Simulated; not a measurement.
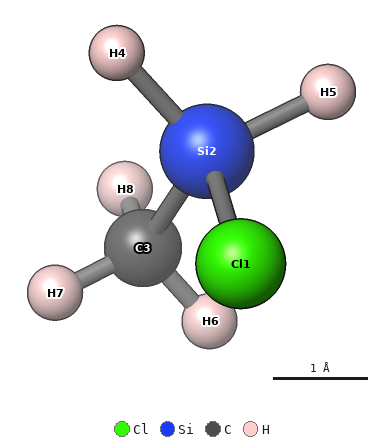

Fig. 1: The input geometry (ball-and-stick view, seen at an oblique angle; atoms are numbered from 1 in the order of the input). Bond lengths as drawn: Cl–Si 2.06 Å, C–H 1.09 Å, C–Si 1.86 Å and H–Si 1.48 Å.

# Single-point calculation, with input and output: CH₅ClSi

- system: CH₅ClSi
- method: RKS B3LYP-D4/def2-TZVPP

The geometry comes from this level: PBE0-D4/def2-TZVP.

The input
```yaml
crystal:
  periodic: [false, false, false]
  atoms:
    - {symbol: Cl, position_ang: [0.791670, -0.047056, 1.653550]}
    - {symbol: Si, position_ang: [-0.322074, -0.855054, 0.117733]}
    - {symbol: C, position_ang: [-0.458083, 0.373903, -1.267852]}
    - {symbol: H, position_ang: [0.366410, -2.094467, -0.318387]}
    - {symbol: H, position_ang: [-1.653374, -1.198368, 0.674621]}
    - {symbol: H, position_ang: [-0.947109, 1.288692, -0.927025]}
    - {symbol: H, position_ang: [0.529993, 0.633334, -1.653270]}
    - {symbol: H, position_ang: [-1.047840, -0.048459, -2.086219]}
basis:
  gaussian: {orbitals: def2-TZVPP}
hamiltonian: {xc: {name: B3LYP}, dispersion: d4}
```

Run on 4 threads of Arm Neoverse N1, 23 GiB of memory available, shared host.

Launch command:
```bash
dft run in.yaml --threads 4 --pin off --events-out ev --progress --plain --max-ram 9574MiB
```

Output
```
Functional definition: B3LYP
  name "B3LYP"
  cite "Stephens, Devlin, Chabalowski & Frisch, J. Phys. Chem. 98, 11623 (1994) doi:10.1021/j100096a001"
  cite "Becke, Phys. Rev. A 38, 3098 (1988) doi:10.1103/PhysRevA.38.3098"
  cite "Lee, Yang & Parr, Phys. Rev. B 37, 785 (1988) doi:10.1103/PhysRevB.37.785"
  cite "Vosko, Wilk & Nusair, Can. J. Phys. 58, 1200 (1980) doi:10.1139/p80-159"
  parameter a0 = 0.2
  parameter ax = 0.72
  parameter ac = 0.81
  exchange = (1 - a0 - ax)*slater_x + ax*b88_x + a0*exact_x
  correlation = (1 - ac)*vwn_rpa_c + ac*lyp_c
1079 factors; their error is unknown
mean field evaluation 1: about -21516.5550 eV, gradient 5.3e1 eV
mean field evaluation 2: about -21513.0161 eV, gradient 6.0e1 eV
mean field evaluation 4: about -21522.7105 eV, gradient 2.4e0 eV
mean field evaluation 8: about -21522.7214 eV, gradient 2.4e-2 eV
mean field -21522.74940650 eV, -790.9464520453 hartree, gradient 8.5e-5 eV, S^2 0.000000; 0 other end points of the search recorded, 0 dependent functions left out
reference -21522.74966548 eV, -790.9464615629 hartree; 21, 21 occupied and 164, 164 virtual orbitals, 1079 factors
Total energy: -21522.98814683 eV, -790.9552255906 hartree
```

Summary

```json
{"quantity": "outcome", "value": "converged"}
{"quantity": "total energy", "value": "−21522.9881 eV"}
{"quantity": "mean-field energy", "value": "−21522.7497 eV"}
{"quantity": "dispersion energy", "value": "−0.2385 eV"}
{"quantity": "SCF solution under orbital rotations", "value": "stable"}
{"quantity": "wall time", "value": "2.1 s (CPU time 7.2 s)"}
{"quantity": "peak memory", "value": "0.46 GiB"}
```
